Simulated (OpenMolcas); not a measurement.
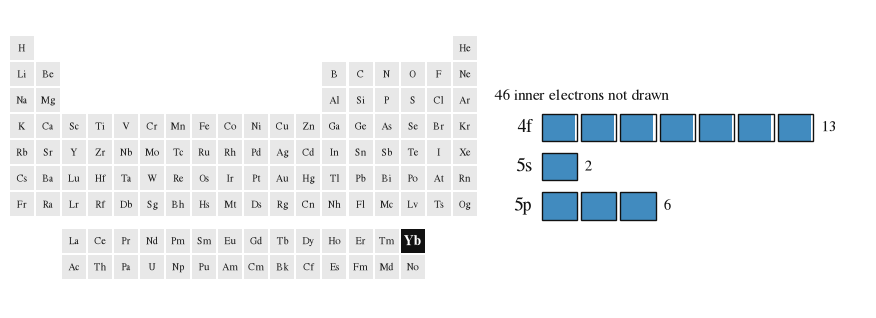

Left, the place of ytterbium in the periodic table; right, the outer shells of the leading configuration of the lowest level: a box for each of the 2l + 1 orbitals, shaded by the share of the shell that is filled, with the electron count at the right.

**Yb³⁺: multiconfigurational calculation**

Yb³⁺, among 6 point charges of −0.5 e at 2.59 Å, octahedron (Oh), whose field is part of the energies. Computed at this level: state-averaged SS-CASPT2, IPEA shift 0.25, imaginary shift 0.1 hartree, closed shells 5s 5p correlated, active space 13 electrons in the shell 4f, basis ANO-RCC-VDZP, DKH2 scalar Hamiltonian, spin-orbit coupling by RASSI with atomic mean-field integrals (OpenMolcas).

The input:
```
&GATEWAY
Coord
1

Yb 0.0 0.0 0.0
Basis=ANO-RCC-VDZP
Group=XYZ
NoMove
AngMom=0.0 0.0 0.0
AMFI
XField
3 Angstrom 0
2.590000 0.000000 0.000000 -0.500000
0.000000 2.590000 0.000000 -0.500000
0.000000 0.000000 2.590000 -0.500000
&SEWARD
&RASSCF
FileOrb=start.orb
Symmetry=2
Spin=2
nActEl=13 0 0
Inactive=15 12
Ras2=0 7
CIRoot=7 7 1
SDav=7
CIMx=300
Iter=120 100
PrWF=0.3
OrbListing=Nothing
MaxOrb=0
>>> COPY $Project.JobIph JOB001
&RASSI
NrOfJobIphs=1 7
1 2 3 4 5 6 7
IphNames
JOB001
EJob
SpinOrbit
DIPRint=1.0
SOCoupling=1000.0
Subsets=2
Property=9
'ANGMOM' 1 'ANGMOM' 2 'ANGMOM' 3 'MLTPL  1' 1 'MLTPL  1' 2 'MLTPL  1' 3
'AMFI' 1 'AMFI' 2 'AMFI' 3
SOProperty=3
'ANGMOM' 1 'ANGMOM' 2 'ANGMOM' 3
>>> COPY JOB001 $Project.JobIph
&CASPT2
Multistate=7 1 2 3 4 5 6 7
NoMult
Frozen=14 9
IPEA=0.25
Imaginary=0.1
MaxIter=60
WThr=0.0 0.3 0.05
PrWF=0.5
NoMix
```

The file start.orb holds starting orbitals from an earlier step. A driver script formed the levels outside the program, from RASSI's spin-orbit matrix and the CASPT2 energies (for multi-state variants, the effective Hamiltonian), averaged over the components of each term or state. The log and the time are those of the CASPT2 step.

Hardware: 1 CPU thread, shared host.

Run as:
```bash
OMP_NUM_THREADS=1 MOLCAS_MEM=2252 MOLCAS_PROJECT=a pymolcas a.inp > a.log  # once for each step of the input, in one work folder
```

The program's output (extracts):
```
--- CASPT2 ---
Orbital specifications:
      -----------------------

      Symmetry species                           1   2
                                                ag  au
      Frozen orbitals                           14   9
      Inactive orbitals                          1   3
      Active orbitals                            0   7
      Secondary orbitals                        21  13
      Deleted orbitals                           0   0
      Number of basis functions                 36  32
Type of calculation                        SS-CASPT2
      Fock operator                              state-specific
      IPEA shift                                 0.25
      Real shift                                 0.00
      Imaginary shift                            0.10
      The input orbitals will be transformed to quasi-canonical
Reference energy:      -14046.8691833390
      E2 (Non-variational):      -0.7808820508
      Shift correction:          -0.0001781700
      E2 (Variational):          -0.7810602208
      Total energy:          -14047.6502435598
      Residual norm:              0.0000009018
      Reference weight:           0.90315
      Contributions to the CASPT2 correlation energy
      Active & Virtual Only:         -0.4691407039
      One Inactive Excited:          -0.1909011439
      Two Inactive Excited:          -0.1208402030
Reference energy:      -14046.8691833390
      E2 (Non-variational):      -0.7808810235
      Shift correction:          -0.0001781673
      E2 (Variational):          -0.7810591908
      Total energy:          -14047.6502425298
      Residual norm:              0.0000008996
      Reference weight:           0.90315
      Contributions to the CASPT2 correlation energy
      Active & Virtual Only:         -0.4691402316
      One Inactive Excited:          -0.1909004502
      Two Inactive Excited:          -0.1208403417
::    CASPT2 Root  1     Total energy: -14047.65024356
::    CASPT2 Root  2     Total energy: -14047.65024253
::    CASPT2 Root  3     Total energy: -14047.65022302
::    CASPT2 Root  4     Total energy: -14047.65003083
::    CASPT2 Root  5     Total energy: -14047.64996450
::    CASPT2 Root  6     Total energy: -14047.64993838
::    CASPT2 Root  7     Total energy: -14047.64936868
```

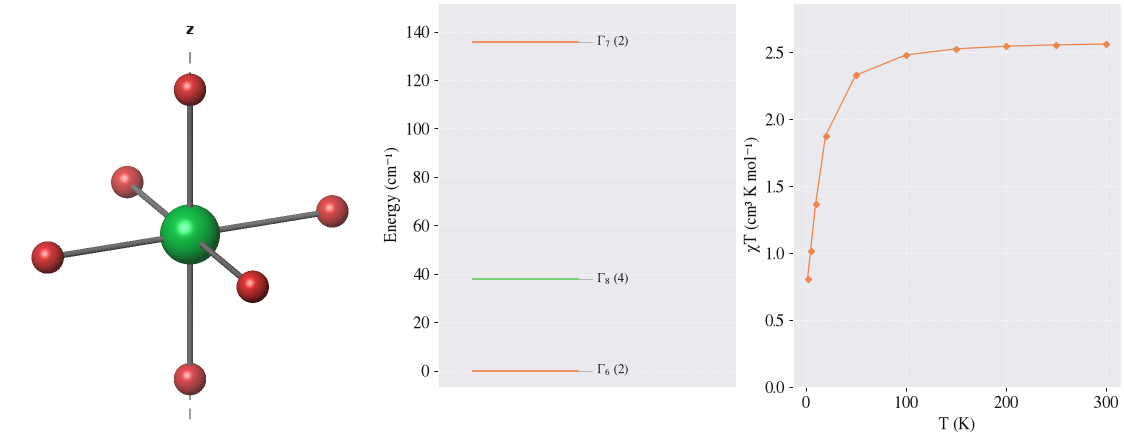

Yb³⁺ (4f¹³) among 6 point charges of −0.5 e at 2.59 Å, arranged as: octahedron (Oh), with its levels and susceptibility. Labels give the representation in O, Td, D4 or D3 as the site allows (double group for half-integer spin) where it could be assigned and, in brackets, the degeneracy; spin-free states, where drawn, share the zero of the spin-orbit levels. Powder susceptibility by Van Vleck's formula. The ground level is Γ₆, a Kramers doublet, 100 % from states of spin multiplicity 2, effective J = 3.50, with |mJ| = 1/2 the largest share (58 %). Its principal g values are 2.67, 2.67 and 2.67, isotropic. The next level lies at 38 cm⁻¹ (Γ₈). The lowest J multiplet spreads over 136 cm⁻¹. χT is 0.808 cm³ K mol⁻¹ at 2 K and 2.56 at 300 K, an effective moment of 4.53 μB.

Results in brief:

- outcome: converged
- energy of the lowest spin-free term: −14047.65024 hartree
- energy of the lowest spin-orbit level: −14047.67082 hartree
- CASPT2 correlation energy: −0.7811 hartree
- largest spread among components of a term: 20.3 cm⁻¹
- lowest reference weight: 0.903
- wall time: 1.9 s

Notes:

To bear in mind: point charges have no covalency.
